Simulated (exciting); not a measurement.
Consider Ac2O3, space group P-3m1.

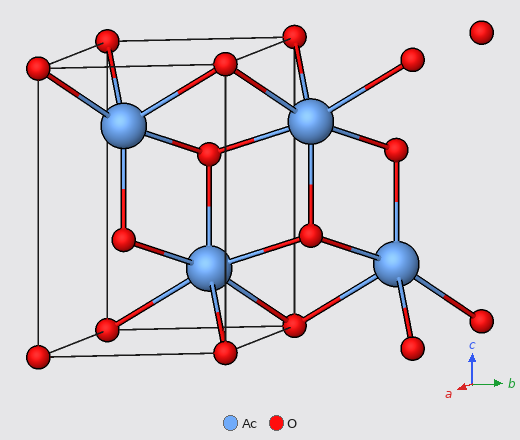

The structure (actinium blue, oxygen red). Bonds to atoms that aren't drawn are left out. 1×2×1 cells are drawn. Some periodic images of atoms are drawn too.

```xyz
5
Lattice="4.0800 0.0000 0.0000 -2.0400 3.5334 0.0000 0.0000 0.0000 6.3000" Properties=species:S:1:pos:R:3 pbc="T T T"
Ac    2.0400    1.1778    4.8195
Ac    0.0000    2.3556    1.4805
O     2.0400    1.1778    2.3310
O     0.0000    2.3556    3.9690
O     0.0000    0.0000    0.0000
```

Absorber: atom 1, with 4 O at 2.49 Å and 3 O at 2.78 Å (7-fold, site symmetry 3m). Method: exciting, all-electron LAPW+lo, LDA, spinor conduction states, exchange and screened direct term (singlet BSE), 1×1×1 shifted k points, 40 conduction spinor bands, |G+q| up to 4 bohr⁻¹ (3.6 in the exchange term), full RPA screening with nempty = 74, Lorentzian half width 1.75 eV.

The database entry behind the starting cell is an old determination (1949), so it need not match the best structure at ambient conditions.

Q: What does the Ac M₅ spectrum look like, and is there a bound core exciton?

Bound core exciton? Yes on this mesh: the first bright state (over 5 % of the brightest) lies at -2.36 eV from the Kohn–Sham onset and at -3.36 eV from the lowest bare transition of its own mesh. Maxima (height): -1.4 eV (1.00).

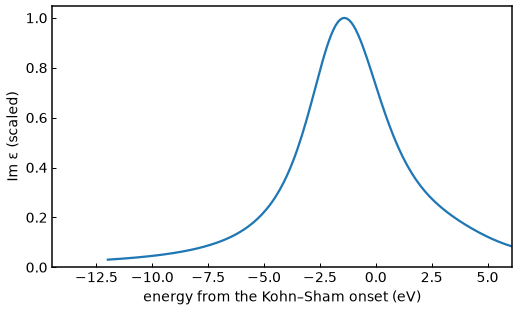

Energy from the Kohn–Sham onset, core level to the lowest empty state found on the meshes used; Im ε in relative units.

A mesh of 1 points doesn't converge binding energies, and the weak maxima beyond the white lines are largely noise of the mesh. The 3d–f Coulomb and exchange terms need higher kernel cutoffs, and a higher angular limit than lmaxemat = 3, so the multiplet shape isn't converged and the effect of exchange is likely too small. The zero comes from the unshifted 4×4×2 ground-state mesh; it is exact only where the band minimum lies on that mesh. This core level is treated alone, with no coupling to its spin–orbit partner. The structure is a published determination, not relaxed.

Wall times in the study that this comes from, which may hold more runs than are used here (exciting, LDA, LAPW, spin-orbit, Ac2O3, 5 atoms), on shared hosts:

| run | k-mesh | empty bands | hardware | runs | wall time |
| --- | --- | --- | --- | --- | --- |
| SCF | 4×4×2 | – | 8 MPI ranks of Arm Neoverse V2 | 2 | 82 to 93 s each |
| core-level BSE | 1×1×1 | 40 | 8 threads of Arm Neoverse V2 | 1 | 41 min |

Each time is that of one step. Some steps read the files of earlier runs, which need not all be listed here.

[Banner, clock and machine lines of the logs are left out without a mark of their own.]

[Logs are printed without paths, hosts, clocks, repeated set-up lines and the standing remarks that a program may print on its own settings, such as how far it seeks lower states.]

[Hosts, paths, dates, database ids (printed as entryN), source tags and the programs' standing remarks are cut or masked in the printed files.]
